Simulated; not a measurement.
# AlH3 (R-3c): H_Al, q = 0, part 2 of 2

One charge state (0) of a antisite in AlH3 (R-3c), run in a cell of 64 host atoms with 1 Al taken out and 1 H put in.

Plane-wave PAW DFT, LDA; relaxation and single points of a defect supercell.

So far: Starting point; Relaxing the atoms, LDA.

**2. Relaxing the atoms, LDA (continued)**

Level of this step: plane-wave PAW DFT, LDA; relaxation of all atoms of a defect supercell.

Relaxation path (22 of 34):

```tsv
step	energy less that of the first step (eV)	largest force component (eV/Å)
1	0.0000	0.5878
3	-1.2707	1.2499
4	-1.6625	1.2947
6	-2.3887	0.7047
7	-2.7471	0.5563
9	-3.3597	1.3760
10	-3.9146	2.0174
12	-5.0083	2.3326
14	-5.6168	0.4771
15	-5.6895	0.5112
17	-5.7580	0.2472
18	-5.7944	0.3533
20	-5.8399	0.2601
21	-5.8033	0.3104
23	-5.8638	0.1759
25	-5.8963	0.2120
26	-5.9158	0.3363
28	-5.9268	0.1744
29	-5.9342	0.0358
31	-5.8031	0.5353
32	-5.9374	0.0507
34	-5.9384	0.0073
```

Relaxation steps 21, 27, 31 were tried and not accepted.

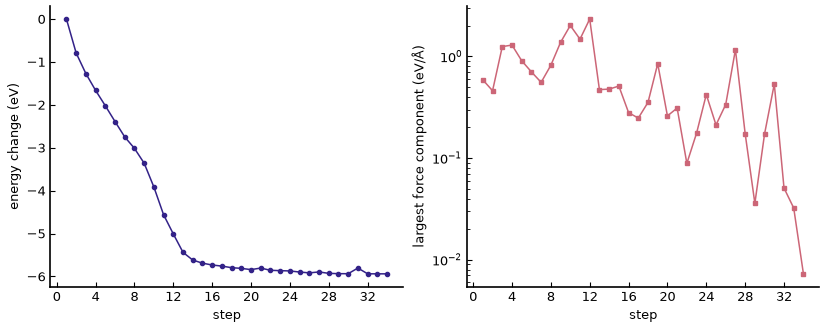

Energy and largest force along the relaxation.

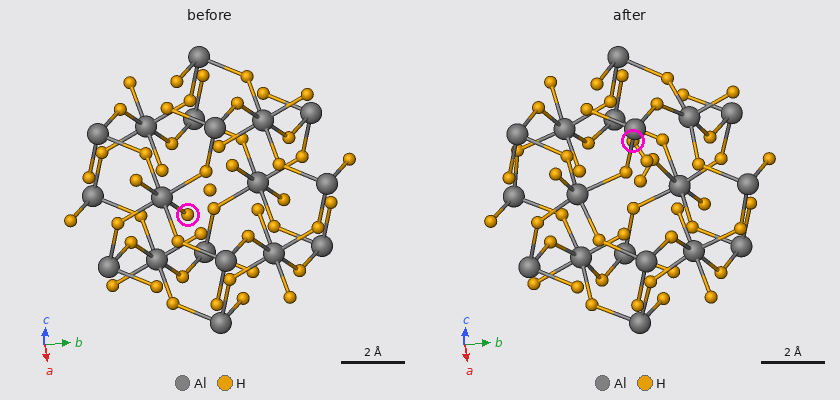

Before and after: the atoms that start within 5 Å of the centre. H43, which moves most, is ringed if it is among them.

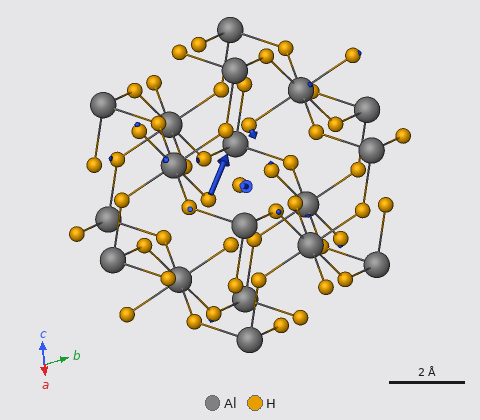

Displacements in the relaxation from the typed sites near the centre, scaled, the mean shift taken out; the longest in the cell stands for 2.51 Å.

The atoms that moved most (Å, from the sites as typed, ahead of the random displacement, the mean shift of all atoms taken out):

```tsv
atom	dx	dy	dz	length
H43	-2.092	-1.385	-0.172	2.515
H58	-0.761	0.233	-1.045	1.313
H28	0.131	0.516	0.140	0.551
Al41	0.161	-0.201	0.151	0.299
H47	-0.011	-0.198	0.128	0.236
Al25	-0.140	0.005	0.163	0.215
H12	0.086	-0.109	-0.109	0.177
H19	0.092	0.142	-0.042	0.174
```

The largest force component ends at 0.0073 eV/Å, within the tolerance of 0.02 eV/Å. The energy fell by 5.94 eV, counted from the randomly displaced start.

Neighbours of H58 at the end:

```tsv
atom	distance (Å)
H23	0.803
H38	1.801
Al17	2.021
H13	2.131
H20	2.170
H21	2.313
H56	2.338
H28	2.352
```

Among the atoms that came to bonding distance: H23–H58 0.80 Å (from 1.71); H43–H28 0.80 Å (from 2.44).

**3. Single point on the relaxed structure**

The relaxed structure is kept and the sampling changed to a 2×2×2 shifted mesh. This run also reports how far each state near the gap is spread.

The sampling is now a 2×2×2 shifted mesh.

Contents of q0.point/input.yaml:

```yaml
crystal:
  checkpoint: "../q0.relax_smeared.run"
  host: checkpoint
basis:
  ecutwfc: 420
  xc_grid: 2
hamiltonian:
  xc: lda
kpoints:
  mp_grid: { grid: [2, 2, 2], shift: [0.5, 0.5, 0.5] }
scf:
  occupations: { method: fermi_dirac, width: 0.01 }
  max_iter: 60
output:
  forces: true
  eigenvalues: true
  charged_corrections:
    epsilon: [5.15, 5.15, 5.35]
    static_epsilon: [11.67, 11.67, 14.54]
    defect_position: [0.5, 0.5, 0.5]
  eigenstates: { localisation: true }
  populations: true
  band_densities: [{ bands: [v1, v1] }, { bands: [c1, c1] }]
  write_density: true
  write_potential: true
  volumetric_format: npy
  elf: true
checkpoint:
  write: "../q0.point.run"
  compress: false
  write_wavefunctions: false
  write_every: 100000
```

Launch:

```sh
$ dft run input.yaml --threads 2 --pin off --max-ram 3768MiB --backend cpu --events-out ev --progress --plain --runs-dir out
```

Numbers of over 12 decimals in the logs are rounded to 6 here.

Log:

```text
[...]
crystal.checkpoint: the structure is that of <dir>, a `relax` run, at its step 34: its result, under lda at a charge of 0 e; 64 atoms read, 0 with a starting moment; no density is read with it (checkpoint.read); crystal.structure_sha256 for this input is
[...]
Crystal: 64 atoms, lattice volume = 497.759 Å³
Basis set: ecut = 420 eV, 9777 PW (Γ), exchange–correlation on 128×128×128 points (8 copies of the dense FFT grid, shifted against one another)
Bands: 111, of which v1, the nominal top of the filled ones, is band 47 counted from 1 (46 counted from 0)
Symmetry: 1 space group operations
[...]
k-points: 4 of 8 (time reversal used)
[...]
SCF iter   1: F=—  HF=-8457.590764 eV  |F-HF|=—  |Δ(HF+E_count)|=         —  Δρ=1.33e-2  dr2=8.48e-1  ethr=1.77e-3  ⟨swp⟩=5.8  Hψ=2054  notcnv=0  defer=171
[...]
SCF iter   7: F=-8457.258968 eV  HF=-8457.258968 eV  |F-HF|=3.44e-10  |Δ(HF+E_count)|=   7.25e-9  Δρ=6.88e-7  dr2=4.13e-9  ethr=1.06e-10  ⟨swp⟩=7.0  Hψ=1569  notcnv=0
SCF 1 converged in 7 iterations: F = -8457.258968 eV  dr2 = 4.13e-9
[...]
SCF converged after 7 iterations
Free energy (F): -8457.258968 eV
[...]
Internal energy: -8457.258968 eV  (E = F + TS)
E sigma→0 (E₀):  -8457.258968 eV
Fermi energy:    3.207246 eV
[...]
--- Forces (eV/Å), atoms counted from 1 ---
  atom   1  Al    -0.00416452    -0.02362382    -0.05451716
  atom   2  Al     0.00449600    -0.01360081    -0.01638291
  [... 10 atoms left out ...]
  atom  13  H     -0.01538210     0.12119636     0.18301073
  atom  14  H      0.04425875    -0.02057783    -0.04171932
  [... 6 atoms left out ...]
  atom  21  H     -0.04364707    -0.02306571     0.01447721
  [... 1 atom left out ...]
  atom  23  H     -0.06922728    -0.00012935    -0.00305997
  [... 4 atoms left out ...]
  atom  28  H      0.03321630     0.10195124    -0.07405403
  [... 9 atoms left out ...]
  atom  38  H     -0.08378421    -0.11676824     0.16168841
  [... 4 atoms left out ...]
  atom  43  H      0.00508502     0.03501654     0.03064158
  [... 4 atoms left out ...]
  atom  48  H      0.05067822    -0.01108972    -0.00973731
  [... 7 atoms left out ...]
  atom  56  H      0.02531371    -0.08193908    -0.10107452
  [... 1 atom left out ...]
  atom  58  H      0.19137795     0.03702170     0.08221318
  [... 6 atoms left out ...]
  max |Σ_I F_I| component: 1.11e-5 eV/Å
--- Band table (eV) ---
[...]
[... further k-points left out ...]
--- Löwdin populations: 64 sites ---
  site symbol       q [e]
     0     Al      2.3806
     1     Al      2.3982
  [... 10 atoms left out ...]
    12      H      1.2143
    13      H      1.2011
  [... 6 atoms left out ...]
    20      H      1.1773
  [... 1 atom left out ...]
    22      H      0.9584
  [... 4 atoms left out ...]
    27      H      0.9170
  [... 9 atoms left out ...]
    37      H      1.2115
  [... 4 atoms left out ...]
    42      H      0.9358
  [... 4 atoms left out ...]
    47      H      1.1754
  [... 7 atoms left out ...]
    55      H      1.2324
  [... 1 atom left out ...]
    57      H      0.8770
  [... 6 atoms left out ...]
  spilling = 0.009339 (of n_electrons = 94.000000)
--- Band densities, each state counted as filled ---
  window                                       electrons  max residual (eV)  cut levels
  bands: [v1, v1]                               2.000000             2.2e-9           0
  bands: [c1, c1]                               2.000000             3.7e-4           0
```

The job ended after 24 s (2 threads of Arm Neoverse V2, shared host; peak memory 0.87 GiB; 46 s of CPU time).

Reading the cycles: dr2 is the Hartree energy of the density residual (eV), the measure of convergence; HF is the Harris–Foulkes estimate of the energy, which meets the free energy F at convergence.

Under LDA at a 2×2×2 shifted mesh the largest force component on this structure is 0.19 eV/Å, so it isn't at rest in these settings.

States next to the filling edge at the first k-point, on the run's own zero (eigenstates.tsv). The participation number counts the atoms that a state is spread over, of 64; bands count from 0.

```tsv
spin	band	energy (eV)	occupation	participation	largest share on	share
both	41	0.883	2.00	32.5	H24	0.07
both	42	0.985	2.00	27.9	H8	0.07
both	43	1.064	2.00	23.8	H4	0.07
both	44	1.191	2.00	19.7	H38	0.14
both	45	1.545	2.00	11.1	H56	0.22
both	46	1.770	2.00	9.5	H38	0.22
both	47	4.445	0.00	46.2	Al2	0.05
both	48	4.831	0.00	48.7	Al41	0.06
both	49	4.888	0.00	57.4	Al10	0.04
both	50	5.065	0.00	56.1	Al1	0.04
both	51	5.515	0.00	45.1	Al41	0.07
```

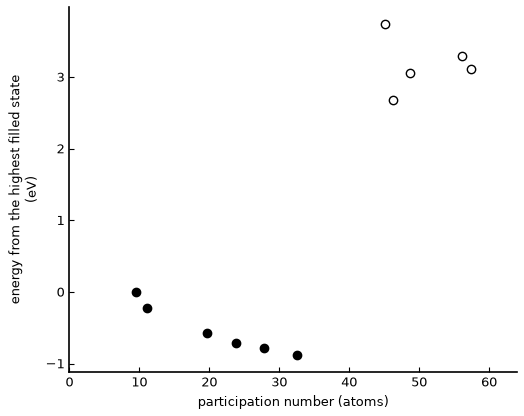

States next to the filling edge at the first k-point: energy against spread. Filled marks are occupied, open marks empty.

Under LDA at the first k-point of a 2×2×2 shifted mesh, the highest filled state is spread over 10 of 64 atoms, and the lowest empty one, 2.67 eV above it, is spread over 46 of 64 atoms.

Löwdin populations of the atoms near the centre, and their excess over far atoms of the same element, which can also hold differences between inequivalent host sites (the log counts sites from 0):

```tsv
atom	distance from the centre (Å)	electrons	excess
H58	1.31	0.877	-0.312
H28	1.44	0.917	-0.272
H56	1.72	1.232	0.044
H23	1.74	0.958	-0.230
H43	1.77	0.936	-0.253
H38	1.79	1.212	0.023
H13	1.81	1.214	0.026
H48	2.96	1.175	-0.013
```

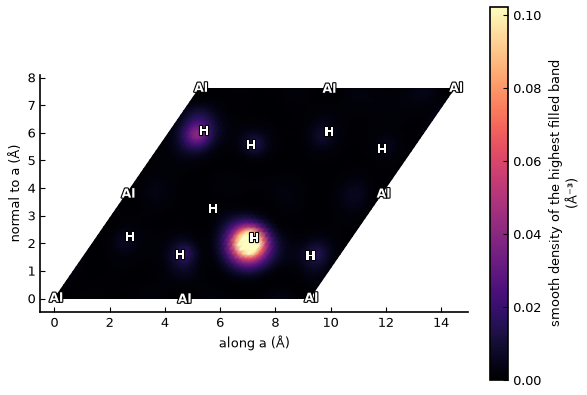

Smooth density of the highest filled band in the ac plane at fractional y = 0.500, through the centre, with atoms of H and Al within 0.45 Å of it.

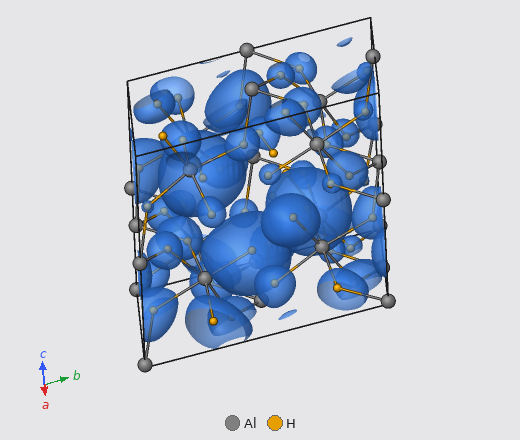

Surface of smooth density of the highest filled band = 0.0056 Å⁻³, which holds about 70 % of the integral of its size. Bonds to atoms that aren't drawn are left out.

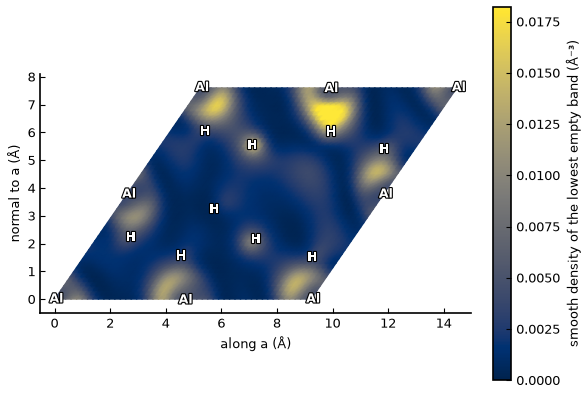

Smooth density of the lowest empty band in the ac plane at fractional y = 0.500, through the centre, with atoms of H and Al within 0.45 Å of it.

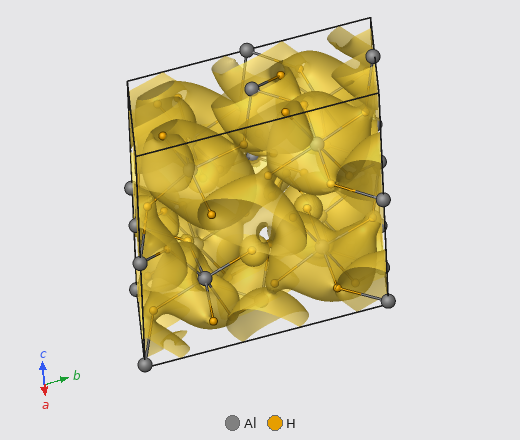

Surface of smooth density of the lowest empty band = 0.0045 Å⁻³, which holds about 70 % of the integral of its size. Bonds to atoms that aren't drawn are left out.

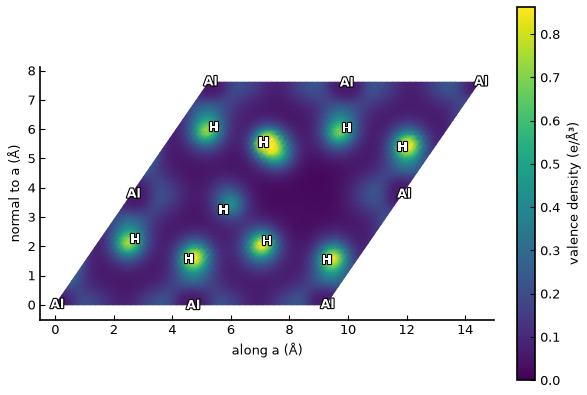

Valence density in the ac plane at fractional y = 0.500, through the centre, with atoms of H and Al within 0.45 Å of it. It is the smooth field of the valence electrons, not physical close to the nuclei.

From the caveats of place-levels on the LDA run of this state at a 2×2×2 shifted mesh, each cut to its opening words:

- charge 0: its sublattices stand up to 0.0292 Å off the host's, which by the two runs' forces adds about +0.02 eV to its energy against the host's, and moves the band [...]
- charge 0: its displacements don't fall off away from the defect: farther atoms stand 0.043 Å off the host's places

**4. Summary of results**

| Property | Result |
| --- | --- |
| charge | 0 |
| total moment | none, the run has no spin polarisation |
| energy gained in the first finished relaxation of this state as set up | 5.94 eV, from the randomly displaced start |
| largest displacement from the ideal sites | 2.51 Å |
| neighbours of H58 | H 0.80, H 1.80, Al 2.02, H 2.13, H 2.17, H 2.31, H 2.34, H 2.35 Å |
| move of H58 off its site | 1.31 Å |
| highest filled state at the first k-point | spread over 10 of 64 atoms |
| lowest empty state at the first k-point | 2.67 eV above it, spread over 46 of 64 atoms |

At charge 0 the cell relaxes by 5.94 eV from its start (a figure that depends in part on that start) in its first finished relaxation; after the last one (LDA) atoms stand up to 2.51 Å from the ideal sites; at the first k-point the highest filled state is spread over 10 of 64 atoms and the lowest empty one lies 2.67 eV above it. place-levels (LDA) holds charge 0 at 0 μB, and puts (+1/0) at 1.09 eV (with band filling) (no change of the lowest state) and (0/−1) at 3.27 eV (with band filling) (no change of the lowest state) above the valence top, with a gap of 2.28 eV. The energy fell by 5.938 eV from the randomly displaced start; against the sites as typed, H43 ends farthest off, by 2.51 Å, once the mean shift is taken out. H58 ends 1.31 Å from where it was put, so the defect's name tells the start alone. Fixed occupations did not converge here, and a width of 0.01 eV did. Keep in mind: the images are only 8.6 Å apart; LDA makes the gap too small and tends to spread out bound carriers; force components of up to 0.19 eV/Å remain in a run at the final settings.

[Logs are printed without paths, hosts, clocks, repeated set-up lines and the standing remarks that a program may print on its own settings, such as how far it seeks lower states.]

[Hosts, paths, dates, database ids (printed as entryN), source tags and the programs' standing remarks are cut or masked in the printed files.]

[A defect's name tells the site on which it was built; relaxed atoms can leave that site.]

[For some hosts the program warned that the k-mesh of the response run may be too coarse for force constants and the static dielectric constant; such warnings are not shown here.]
